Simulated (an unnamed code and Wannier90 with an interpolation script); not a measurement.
# What G₀W₀ does to the density of states of GaP

GaP (space group F4̄3m, No. 216), with a = 5.451 Å. LDA levels and G₀W₀ quasiparticle levels, both computed with the unnamed code and interpolated to a dense mesh through Wannier functions; each level is drawn as a Gaussian (σ = 0.27 eV), and only the bands next to the gap are shown, the empty ones as far up as the interpolation can be trusted.

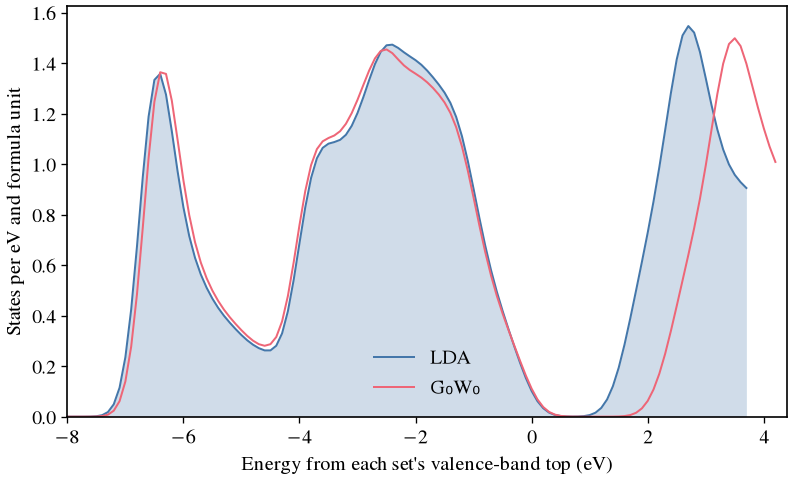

The quasiparticle correction widens the gap from 1.44 to 2.11 eV. The filled bands in the plot are 6.85 eV wide in LDA and 6.77 eV in G₀W₀. With larger bases and denser meshes the G₀W₀ gap would still shift a little. It also depends on the LDA levels that it starts from.

Measured cost of this study's runs, whether or not they are used above (LDA, GaP, 2 atoms), on shared hosts:

| program | run | k-mesh | cutoff | empty bands | screening cutoff | frequencies | hardware | wall time |
| --- | --- | --- | --- | --- | --- | --- | --- | --- |
| unnamed code | G0W0 | 6×6×6 | 420 eV | 168 | 150 eV | contour deformation | 8 threads of Intel Xeon 6975P-C (Granite Rapids) | 34 s |

Each time is that of one step. Some steps read the files of earlier runs, which need not all be listed here.
